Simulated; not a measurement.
Geometry relaxation, with input and output: Zn₆O₇ (part 1 of 3)

- system: Zn₆O₇ (slab, 13 atoms in the cell)
- method: DFT PBEsol, scalar-relativistic, plane waves, PAW, PAW set soft_1, spin-polarised

The structure derives from an entry of the Crystallography Open Database. The input holds or restrains some coordinates. Forces given for the steps count only the free coordinates. It belongs to a series of runs on one base structure; here: end point A relaxed.

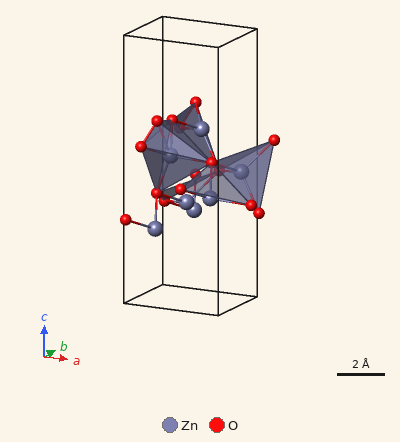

*The structure as given in the input (polyhedral view of the cell of the calculation, with the vacuum cut short, seen slightly off an axis; polyhedra are completed across the faces of the cell). An atom can appear more than once, as a periodic image.*

**The input**
```yaml
crystal:
  lattice:
    - [5.634881, 0.0, 0.0]
    - [-2.81744, 5.455453, 0.0]
    - [0.0, 0.0, 17.46824]
  atoms:
    - { symbol: Zn, position: [0.3333333, 0.0, 0.0572468] }
    - { symbol: Zn, position: [0.4388929, 0.5444525, 0.1016891] }
    - { symbol: O, position: [0.1612275, 0.6557883, 0.0908274] }
    - { symbol: O, position: [0.2667871, 0.2002409, 0.1352697] }
    - { symbol: Zn, position: [0.8777859, 0.0889051, 0.1461314] }
    - { symbol: Zn, position: [0.9833455, 0.6333576, 0.1905737] }
    - { symbol: O, position: [0.7056801, 0.7446934, 0.179712] }
    - { symbol: O, position: [0.8112397, 0.289146, 0.2241543] }
    - { symbol: Zn, position: [0.4222384, 0.1778102, 0.235016] }
    - { symbol: Zn, position: [0.527798, 0.7222627, 0.2794584] }
    - { symbol: O, position: [0.2501326, 0.8335985, 0.2685967] }
    - { symbol: O, position: [0.3556922, 0.3780511, 0.313039] }
    - { symbol: O, position: [0.3610401, 0.9777451, 0.3296406], spin: 1.0 }
magnetization:
  spin_polarized: true
basis:
  ecutwfc: 420.0
kpoints:
  mp_grid: { grid: [2, 2, 1] }
hamiltonian:
  xc: pbesol
  pseudopotentials: { kind: paw, paw: { folder: soft_1 } }
scf:
  occupations: { method: gaussian, width: 0.02 }
  lower_state_search: "off"
relax:
  f_tol: 0.03
  max_steps: 60
  adjacent_minimum: "off"
  constraints: [{ sites: [0] }]
```

Launched with:
```bash
dft run input.yaml --threads 2 --pin off --max-ram 5120MiB --backend cpu --events-out ev --progress --plain --runs-dir out
```

**What the program printed**
```
Warning: [file] the record states the generating functional pbe (its physics header spells it `PBE`), which answers neither for hamiltonian.xc's functional nor for the pbesol family's — results may be inconsistent (PPs are generated against a specific XC)
Warning: [file] the record states the generating functional pbe (its physics header spells it `PBE`), which answers neither for hamiltonian.xc's functional nor for the pbesol family's — results may be inconsistent (PPs are generated against a specific XC)
Engine: dft, aarch64-unknown-linux-gnu
Pseudopotentials: kind: paw
Pseudopotential: Zn, paw, valence charge 12, recommended cutoff 420 eV (normal), [file]
Pseudopotential: O, paw, valence charge 6, recommended cutoff 420 eV (normal), [file]
Functional definition: PBEsol
  exchange = pbesol_x
  correlation = pbesol_c
Crystal: 13 atoms, lattice volume = 536.988 Å³
Basis set: ecut = 420 eV, 10529 PW (Γ), exchange–correlation on 80×90×240 points (8 copies of the dense FFT grid, shifted against one another)
Bands: 71, of which v1, the nominal top of the filled ones, is band 57 counted from 1 (56 counted from 0)
Symmetry: 1 space group operations
Space group: P1 (ITA 1), of the structure as read, at distance tolerance 8.1e-5 Å
Magnetic group: BNS 1.1 (UNI 1), of the structure as read, at distance tolerance 8.1e-5 Å
k-points: 4
Non-local potential: Zn, projectors of the file, l = 0: 2, l = 1: 2, l = 2: 3, l = 3: 1
Non-local potential: O, projectors of the file, l = 0: 2, l = 1: 2, l = 2: 1
PAW form: soft (Blöchl's): semilocal exchange-correlation on the pseudo side does not see the compensation charge
PAW frozen core: Zn, regenerated for the run's functional, and the local potential with it (the file was generated under x = pbe(κ = 0.804, μ = 0.2195149727645171), c = pbe(β = 0.06672455060314922))
PAW frozen core: O, regenerated for the run's functional, and the local potential with it (the file was generated under x = pbe(κ = 0.804, μ = 0.2195149727645171), c = pbe(β = 0.06672455060314922))
PAW one-centre angular grid: Zn, 590 points (default); XC on 64 Gauss nodes
PAW one-centre angular grid: O, 110 points (default); XC on 64 Gauss nodes
Initial density: superposition of atomic densities (neutral atoms: chi_scale 0, normalization atom)
Starting moments: Σ|m| = 1 μB on 1 of 13 sites
Initial wavefunctions: pseudopotential atomic-orbital guess
Functional: x = pbesol(κ = 0.804, μ = 0.12345679012345678), c = pbesol(β = 0.046)
SCF iter   1: F=—  HF=-23613.183064 eV  |F-HF|=—  |Δ(HF+E_count)|=         —  Δρ=4.65e-2 (↑4.02e-2 ↓4.65e-2)  dr2=6.01e1  dr2_m=7.02e-1  M=0.000 μB ∫|m|=0.210 μB  β_m=0.30  ethr=3.10e-3  ⟨swp⟩=7.9  Hψ=2730  notcnv=0  defer=20
preconditioner: auto → Resta (q_TF=auto, 2.107 Å⁻¹)  ε∞=3.2  [insulator: Δε(μ)=0.893 eV  Ē_g=11.534 eV  σ=0.020 eV  W_gap=1.00  n_scr=76 (ndim 8)  ℏωp=17.1 eV  f_vac=0.626  D(μ)=0.00/eV (n_scr^D=0)  ε∞_Penn≈3.2  vacuum switching on, ρ_ref=9.6e-3 e/Å³]
spin=Collinear: Resta preconditioning applied to the charge; magnetization (m = ρ↑ − ρ↓) channel mixes plain (no charge-response kernel on spin).
SCF iter   2: F=—  HF=-23602.123813 eV  |F-HF|=—  |Δ(HF+E_count)|=    1.11e1  Δρ=2.31e-2 (↑1.76e-2 ↓2.31e-2)  dr2=1.53e1  dr2_m=3.51e-1  M=1.500 μB ∫|m|=1.516 μB  β_m=1.00  ethr=3.10e-3  ⟨swp⟩=4.1  Hψ=1299  notcnv=0  defer=52
SCF iter   3: F=—  HF=-23601.982018 eV  |F-HF|=—  |Δ(HF+E_count)|=   1.42e-1  Δρ=3.06e-2 (↑1.21e-2 ↓3.06e-2)  dr2=1.56e1  dr2_m=9.49e-1  M=0.000 μB ∫|m|=0.245 μB  β_m=0.30  ethr=3.10e-3  ⟨swp⟩=3.0  Hψ=1175  notcnv=0  defer=70
SCF iter   4: F=—  HF=-23600.609516 eV  |F-HF|=—  |Δ(HF+E_count)|=    1.37e0  Δρ=1.83e-2 (↑8.12e-3 ↓1.83e-2)  dr2=2.08e0  dr2_m=3.44e-1  M=0.774 μB ∫|m|=0.992 μB  β_m=0.30  ethr=3.10e-3  ⟨swp⟩=2.2  Hψ=738  notcnv=0  defer=62
SCF iter   5: F=—  HF=-23600.582675 eV  |F-HF|=—  |Δ(HF+E_count)|=   2.68e-2  Δρ=9.45e-3 (↑7.87e-3 ↓9.45e-3)  dr2=1.48e0  dr2_m=6.55e-2  M=0.532 μB ∫|m|=1.267 μB  β_m=1.00  ethr=1.82e-3  ⟨swp⟩=2.4  Hψ=946  notcnv=0  defer=52
SCF iter   6: F=—  HF=-23600.704354 eV  |F-HF|=—  |Δ(HF+E_count)|=   1.22e-1  Δρ=1.99e-2 (↑7.30e-3 ↓1.99e-2)  dr2=7.51e0  dr2_m=3.50e-1  M=1.500 μB ∫|m|=1.911 μB  β_m=1.00  ethr=1.30e-3  ⟨swp⟩=2.6  Hψ=594  notcnv=0  defer=52
SCF iter   7: F=—  HF=-23600.318096 eV  |F-HF|=—  |Δ(HF+E_count)|=   3.86e-1  Δρ=8.57e-3 (↑8.57e-3 ↓7.06e-3)  dr2=2.91e-1  dr2_m=2.44e-1  M=0.500 μB ∫|m|=1.662 μB  β_m=0.30  ethr=1.30e-3  ⟨swp⟩=2.1  Hψ=770  notcnv=0  defer=65
SCF iter   8: F=—  HF=-23600.400172 eV  |F-HF|=—  |Δ(HF+E_count)|=   8.21e-2  Δρ=9.80e-3 (↑5.58e-3 ↓9.80e-3)  dr2=2.84e-1  dr2_m=2.83e-1  M=0.500 μB ∫|m|=1.518 μB  β_m=0.30  ethr=2.55e-4  ⟨swp⟩=2.1  Hψ=677  notcnv=0  defer=65
SCF iter   9: F=—  HF=-23600.447068 eV  |F-HF|=—  |Δ(HF+E_count)|=   4.69e-2  Δρ=6.56e-3 (↑4.01e-3 ↓6.56e-3)  dr2=6.89e-2  dr2_m=1.35e-1  M=0.500 μB ∫|m|=1.663 μB  β_m=0.30  ethr=2.49e-4  ⟨swp⟩=2.1  Hψ=655  notcnv=0  defer=62
SCF iter  10: F=—  HF=-23600.474445 eV  |F-HF|=—  |Δ(HF+E_count)|=   2.74e-2  Δρ=3.27e-3 (↑3.27e-3 ↓3.13e-3)  dr2=1.54e-3  dr2_m=4.99e-2  M=0.500 μB ∫|m|=1.734 μB  β_m=0.30  ethr=6.04e-5  ⟨swp⟩=2.5  Hψ=812  notcnv=0  defer=64
SCF iter  11: F=—  HF=-23600.491104 eV  |F-HF|=—  |Δ(HF+E_count)|=   1.67e-2  Δρ=3.37e-3 (↑2.37e-3 ↓3.37e-3)  dr2=9.80e-3  dr2_m=4.03e-2  M=0.500 μB ∫|m|=1.746 μB  β_m=0.30  ethr=1.35e-6  ⟨swp⟩=2.0  Hψ=1013  notcnv=0  defer=64
Mixer restart at iter 11: flushing history
spin-set hold released at iteration 11 (site moments contracting): the magnetisation degrees of freedom join the quasi-Newton model from the next iteration; the mixer history was flushed
SCF iter  12: F=—  HF=-23600.501289 eV  |F-HF|=—  |Δ(HF+E_count)|=   1.02e-2  Δρ=2.07e-3 (↑2.07e-3 ↓1.50e-3)  dr2=5.54e-3  dr2_m=1.48e-2  M=0.500 μB ∫|m|=1.784 μB  β_m=0.42  ethr=1.35e-6  ⟨swp⟩=2.5  Hψ=1021  notcnv=0  defer=64
SCF iter  13: F=—  HF=-23600.511937 eV  |F-HF|=—  |Δ(HF+E_count)|=   1.06e-2  Δρ=3.70e-3 (↑1.03e-3 ↓3.70e-3)  dr2=5.88e-2  dr2_m=2.66e-2  M=0.500 μB ∫|m|=1.758 μB  β_m=0.25  ethr=1.35e-6  ⟨swp⟩=2.5  Hψ=1120  notcnv=0  defer=64
SCF iter  14: F=—  HF=-23600.514408 eV  |F-HF|=—  |Δ(HF+E_count)|=   2.47e-3  Δρ=6.62e-4 (↑6.58e-4 ↓6.62e-4)  dr2=5.30e-4  dr2_m=1.96e-3  M=0.500 μB ∫|m|=1.813 μB  β_m=0.50  ethr=1.35e-6  ⟨swp⟩=2.6  Hψ=1097  notcnv=0  defer=64
SCF iter  15: F=—  HF=-23600.515655 eV  |F-HF|=—  |Δ(HF+E_count)|=   1.25e-3  Δρ=1.96e-4 (↑1.96e-4 ↓1.91e-4)  dr2=3.37e-4  dr2_m=1.02e-4  M=0.500 μB ∫|m|=1.832 μB  β_m=0.47  ethr=4.65e-7  ⟨swp⟩=2.8  Hψ=1128  notcnv=0  defer=61
SCF iter  16: F=—  HF=-23600.515659 eV  |F-HF|=—  |Δ(HF+E_count)|=   4.22e-6  Δρ=1.16e-4 (↑5.94e-5 ↓1.16e-4)  dr2=1.03e-4  dr2_m=3.14e-5  M=0.500 μB ∫|m|=1.838 μB  β_m=0.52  ethr=2.96e-7  ⟨swp⟩=2.0  Hψ=937  notcnv=0  defer=61
SCF iter  17: F=—  HF=-23600.515679 eV  |F-HF|=—  |Δ(HF+E_count)|=   2.01e-5  Δρ=8.14e-5 (↑5.42e-5 ↓8.14e-5)  dr2=1.65e-4  dr2_m=4.86e-6  M=0.500 μB ∫|m|=1.833 μB  β_m=0.42  ethr=9.04e-8  ⟨swp⟩=2.0  Hψ=745  notcnv=0  defer=61
iter 18 did not close the SCF: its close was put off for a magnetic moment that had not settled (scf_convergence_deferred on its scf_iter line)
SCF iter  18: F=-23600.515666 eV  HF=-23600.515669 eV  |F-HF|=3.10e-6  |Δ(HF+E_count)|=   1.02e-5  Δρ=3.07e-5 (↑2.58e-5 ↓3.07e-5)  dr2=6.62e-6  dr2_m=2.34e-6  M=0.500 μB ∫|m|=1.837 μB  β_m=0.61  ethr=1.97e-8  ⟨swp⟩=3.0  Hψ=1770  notcnv=0
iter 19 did not close the SCF: its close was put off for a magnetic moment that had not settled (scf_convergence_deferred on its scf_iter line)
SCF iter  19: F=-23600.515668 eV  HF=-23600.515672 eV  |F-HF|=3.96e-6  |Δ(HF+E_count)|=   2.85e-6  Δρ=2.07e-5 (↑1.69e-5 ↓2.07e-5)  dr2=4.20e-6  dr2_m=5.40e-7  M=0.500 μB ∫|m|=1.838 μB  β_m=0.50  ethr=5.80e-9  ⟨swp⟩=2.0  Hψ=1832  notcnv=0
SCF iter  20: F=-23600.515671 eV  HF=-23600.515671 eV  |F-HF|=5.40e-9  |Δ(HF+E_count)|=   4.38e-7  Δρ=4.79e-6 (↑3.89e-6 ↓4.79e-6)  dr2=8.14e-8  dr2_m=6.90e-8  M=0.500 μB ∫|m|=1.839 μB  ethr=3.69e-9  ⟨swp⟩=1.0  Hψ=1543  notcnv=0
SCF 1 converged in 20 iterations: F = -23600.515671 eV  dr2 = 8.14e-8
  greatest PAW one-centre occupation: 0.990 electrons in one spin orbital (limit 2), on the Zn atom at site 8 (counted from 0), in its partial waves of l = 2
relax step   1: F+E_penalty+E_count = -23600.51567141 eV  Δ(F+E_penalty+E_count) = +0.000e0 eV  max|allowed force component| = 3.220e0 eV/Å  Δτ_max = 0.0000 Å  (20 SCF iters, dr2 threshold 2.25e-5 eV, accepted)
Initial density: handed on by an earlier stage of this run
Starting moments: Σ|m| = 1 μB on 1 of 13 sites; this step starts from the density that it was given
Initial wavefunctions: those handed on with the density
[...]
preconditioner: auto → Resta (q_TF=auto, 2.107 Å⁻¹)  ε∞=3.3  [insulator: Δε(μ)=0.032 eV  Ē_g=11.231 eV  σ=0.020 eV  W_gap=0.74  n_scr=76 (ndim 8)  ℏωp=17.1 eV  f_vac=0.643  D(μ)=7.57/eV (n_scr^D=42)  ε∞_Penn≈3.3  vacuum switching on, ρ_ref=9.1e-3 e/Å³]
spin=Collinear: Resta preconditioning applied to the charge; magnetization (m = ρ↑ − ρ↓) channel mixes plain (no charge-response kernel on spin).
relax step   2: F+E_penalty+E_count = -23601.46271499 eV  Δ(F+E_penalty+E_count) = -9.470e-1 eV  max|allowed force component| = 1.626e0 eV/Å  Δτ_max = 0.1918 Å  (11 SCF iters, dr2 threshold 1.00e-4 eV, accepted)
preconditioner: auto → LDOS  [metal: Δε(μ)=0.014 eV  Ē_g=11.340 eV  σ=0.020 eV  W_gap=0.37  n_scr=76 (ndim 8)  ℏωp=17.1 eV  f_vac=0.650  D(μ)=12.86/eV (n_scr^D=68)]
spin=Collinear: LDOS preconditioning applied to the charge; magnetization (m = ρ↑ − ρ↓) channel mixes plain (no charge-response kernel on spin).
preconditioner: auto → Resta (q_TF=auto, 2.107 Å⁻¹)  ε∞=3.3  [insulator: Δε(μ)=0.034 eV  Ē_g=11.310 eV  σ=0.020 eV  W_gap=0.77  n_scr=76 (ndim 8)  ℏωp=17.1 eV  f_vac=0.650  D(μ)=7.16/eV (n_scr^D=38)  ε∞_Penn≈3.3  vacuum switching on, ρ_ref=9.3e-3 e/Å³]
spin=Collinear: Resta preconditioning applied to the charge; magnetization (m = ρ↑ − ρ↓) channel mixes plain (no charge-response kernel on spin).
  greatest PAW one-centre occupation: 0.991 electrons in one spin orbital (limit 2), on the Zn atom at site 8 (counted from 0), in its partial waves of l = 2
relax step   3: F+E_penalty+E_count = -23602.28726127 eV  Δ(F+E_penalty+E_count) = -8.245e-1 eV  max|allowed force component| = 9.408e-1 eV/Å  Δτ_max = 0.1942 Å  (12 SCF iters, dr2 threshold 1.00e-4 eV, accepted)
preconditioner: auto → LDOS  [metal: Δε(μ)=0.018 eV  Ē_g=11.336 eV  σ=0.020 eV  W_gap=0.47  n_scr=76 (ndim 8)  ℏωp=17.1 eV  f_vac=0.655  D(μ)=17.23/eV (n_scr^D=122)]
spin=Collinear: LDOS preconditioning applied to the charge; magnetization (m = ρ↑ − ρ↓) channel mixes plain (no charge-response kernel on spin).
  greatest PAW one-centre occupation: 0.991 electrons in one spin orbital (limit 2), on the Zn atom at site 9 (counted from 0), in its partial waves of l = 2
relax step   4: F+E_penalty+E_count = -23602.75141100 eV  Δ(F+E_penalty+E_count) = -4.641e-1 eV  max|allowed force component| = 7.884e-1 eV/Å  Δτ_max = 0.1947 Å  (21 SCF iters, dr2 threshold 1.00e-4 eV, accepted)
preconditioner: auto → Resta (q_TF=auto, 2.107 Å⁻¹)  ε∞=3.3  [insulator: Δε(μ)=0.116 eV  Ē_g=11.334 eV  σ=0.020 eV  W_gap=1.00  n_scr=76 (ndim 8)  ℏωp=17.1 eV  f_vac=0.658  D(μ)=0.00/eV (n_scr^D=0)  ε∞_Penn≈3.3  vacuum switching on, ρ_ref=9.3e-3 e/Å³]
spin=Collinear: Resta preconditioning applied to the charge; magnetization (m = ρ↑ − ρ↓) channel mixes plain (no charge-response kernel on spin).
preconditioner: auto → LDOS  [metal: Δε(μ)=0.007 eV  Ē_g=11.324 eV  σ=0.020 eV  W_gap=0.19  n_scr=76 (ndim 8)  ℏωp=17.1 eV  f_vac=0.658  D(μ)=20.15/eV (n_scr^D=168)]
spin=Collinear: LDOS preconditioning applied to the charge; magnetization (m = ρ↑ − ρ↓) channel mixes plain (no charge-response kernel on spin).
```

The PBEsol relaxation behind this (13 atoms in its input) took 4.4 min of wall time on 2 threads of Arm Neoverse V1, with a peak memory of 0.97 GiB. The host was shared with other jobs. The program was a development build.
